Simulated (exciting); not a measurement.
# The Cl K absorption edge of LiCl, electron and core hole interacting

LiCl (space group Fm3̄m, No. 225), with a = 5.130 Å. The absorbing Cl atom has six Li at 2.56 Å as nearest neighbours. The Cl K edge comes from the Bethe–Salpeter equation on LDA bands in exciting, an all-electron program, with 15 empty bands on 5 × 5 × 5 k-points and a Lorentzian half width of 0.45 eV. One curve leaves out the interaction between the excited electron and the core hole.

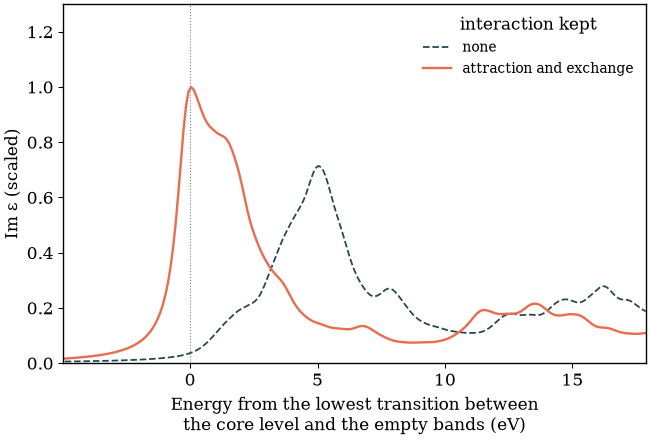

In the range drawn the curve without any interaction is highest at 5.0 eV, the one with the full interaction at 0.1 eV. Of the absorption drawn, the part below 3 eV rises from 11 to 57 %: the attraction between the electron and the hole moves weight down. The first bright line lies 0.4 eV below the plot's zero: there the electron is bound to the core hole, though the broadening merges the line with its neighbours. On 125 k-points such energies aren't converged. With 125 k-points the small features at higher energy aren't all real.

Unless a measurement is named, the values are calculated.

Wall times in the study that this comes from, which may hold more runs than are used here (exciting, LDA, LAPW, LiCl, 2 atoms, k-mesh 5×5×5), on shared hosts:

| run | empty bands | hardware | runs | wall time |
| --- | --- | --- | --- | --- |
| SCF | – | 2 MPI ranks of Arm Neoverse V1 | 2 | 7.5 to 9 s each |
| core-level BSE | 15 | 2 MPI ranks of Arm Neoverse V1 | 1 | 13 min |
| independent-particle core spectrum, from stored matrix elements | 15 | 2 threads of Arm Neoverse V1 | 1 | 1.5 s |

Each time is that of one step. Some steps read the files of earlier runs, which need not all be listed here.
